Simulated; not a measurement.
## Single-point calculation, with input and output: Au₃H₄ (charge +1)

Au₃H₄, charge +1, computed with RKS PBE-D4/def2-TZVP.

The geometry comes from this level: PBE-D4/def2-TZVP.

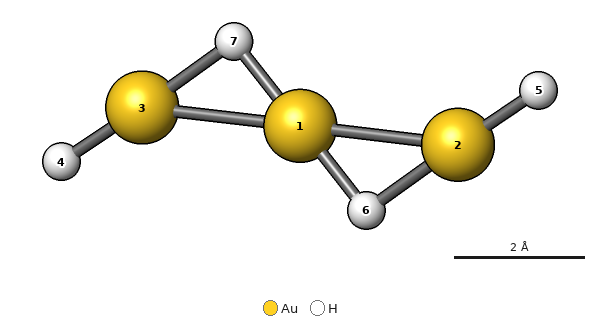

Fig. 1: The input geometry (ball-and-stick view, seen at a tilt; atoms are numbered from 1 in the order of the input). Sticks mark near contacts. Bond lengths as drawn: Au–Au 2.66 Å and Au–H 1.59 to 1.84 Å.

Input
```yaml
crystal:
  periodic: [false, false, false]
  atoms:
    - {symbol: Au, position_ang: [-0.003308, -0.000321, 0.003993]}
    - {symbol: Au, position_ang: [0.530886, 2.257198, 1.308285]}
    - {symbol: Au, position_ang: [-0.525999, -2.253568, -1.312216]}
    - {symbol: H, position_ang: [-0.981777, -2.803207, -2.732329]}
    - {symbol: H, position_ang: [0.988303, 2.801607, 2.729877]}
    - {symbol: H, position_ang: [-0.008423, 1.673378, -0.353212]}
    - {symbol: H, position_ang: [0.000318, -1.675097, 0.355603]}
basis:
  gaussian: {orbitals: def2-TZVP, initial_orbitals: start.molden}
total_charge: 1
hamiltonian: {xc: pbe, dispersion: d4}
scf: {omitted_lower_state_checks: [starts]}
output: {orbitals: {seedname: orbitals}}
```

Hardware: 4 threads of Arm Neoverse V2, 23 GiB of memory available, shared host.

Run as:
```bash
dft run in.yaml --threads 4 --pin off --events-out ev --progress --plain --max-ram 3916MiB
```

Output
```
Functional definition: PBE
  name "PBE"
  cite "Perdew, Burke & Ernzerhof, Phys. Rev. Lett. 77, 3865 (1996) doi:10.1103/PhysRevLett.77.3865"
  parent pbe
  parameter kappa = 0.804
  parameter beta = 0.06672455060314922
  exchange = pbe_x(kappa = kappa, mu = beta*pi^2/3)
  correlation = pbe_c(beta = beta)
these checks for a lower state are left out or cut short: starts
1250 factors; their error is unknown
mean field evaluation 1: about -11140.2845 eV, gradient 8.6e0 eV
mean field evaluation 2: about -11140.4080 eV, gradient 1.2e-1 eV
mean field evaluation 4: about -11140.3968 eV, gradient 2.0e-4 eV
mean field -11140.39681524 eV, -409.4020317281 hartree, gradient 4.9e-6 eV, S^2 0.000000; 0 other end points of the search recorded, 0 dependent functions left out
reference -11140.39687394 eV, -409.4020338851 hartree; 30, 30 occupied and 114, 114 virtual orbitals, 1250 factors
Total energy: -11140.56750460 eV, -409.4083044461 hartree
Checks for a lower state left out: starts
```

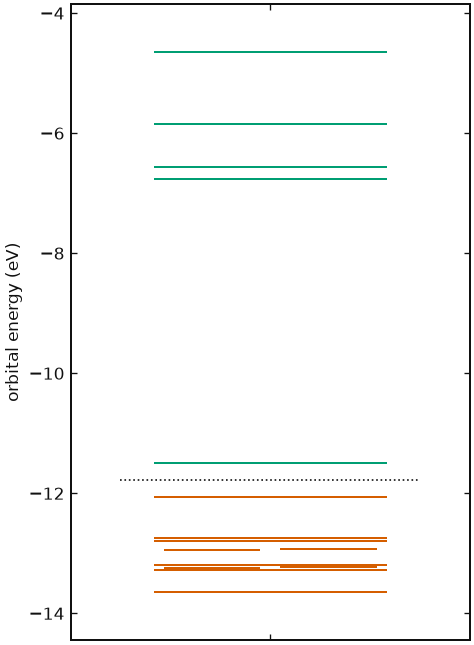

Fig. 2: Orbital energies near the frontier; the dotted line parts filled from empty levels, and levels within 0.02 eV of each other stand side by side. Highest filled −12.07 eV, lowest empty −11.49 eV, 0.58 eV apart.

Key numbers

| quantity | value |
| --- | --- |
| outcome | converged |
| total energy | −11140.5675 eV |
| mean-field energy | −11140.3969 eV |
| dispersion energy | −0.1706 eV |
| SCF solution under orbital rotations | stable |
| HOMO | −12.07 eV |
| LUMO | −11.49 eV |
| wall time | 1.4 s (CPU time 5.2 s) |
| peak memory | 0.2 GiB |
